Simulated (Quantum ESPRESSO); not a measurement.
# Electron bands of BaZrO₃

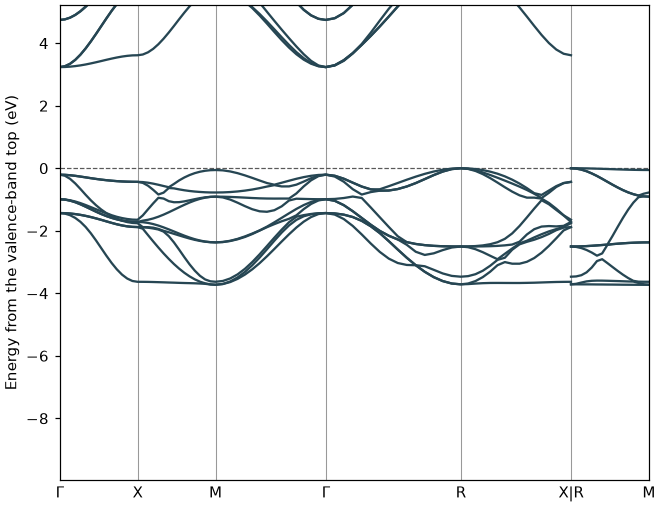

BaZrO₃ in the cubic space group Pm3̄m; a = 4.191 Å. These bands were calculated in Quantum ESPRESSO with the PBE functional (a plane-wave cutoff of 544 eV and 6 × 6 × 6 k-points). Zero is the top of the valence band.

On the lines shown, the highest filled state is at R, the lowest empty one at Γ. That makes an indirect gap of 3.23 eV. Vertical transitions start at 3.44 eV, at Γ. The top valence bands (9 of them) reach down to −3.7 eV. Gaps from PBE tend to fall short of measured ones, often by a third or more. Spin–orbit coupling isn't included.

| point | highest filled (eV) | lowest empty (eV) | difference (eV) |
| --- | --- | --- | --- |
| Γ | −0.21 | 3.23 | 3.44 |
| X | −0.44 | 3.61 | 4.05 |
| M | −0.06 | 5.71 | 5.77 |
| R | 0.00 | 6.07 | 6.07 |

Some of these levels lie outside the frame of the plot.

Wall times in the study that this comes from, which may hold more runs than are used here (Quantum ESPRESSO's pw.x, PBE, BaZrO3, 5 atoms, cutoff 544.2 eV), all on 4 MPI ranks of Intel Xeon at 2.80GHz (Skylake/Cascade Lake), shared host:

| run | k-mesh | wall time |
| --- | --- | --- |
| SCF | 6×6×6 | 8 s |
| bands at fixed density | – | 18 s |

Each time is that of one step. Some steps read the files of earlier runs, which need not all be listed here.

[This study's Quantum ESPRESSO runs used version 7.5.]
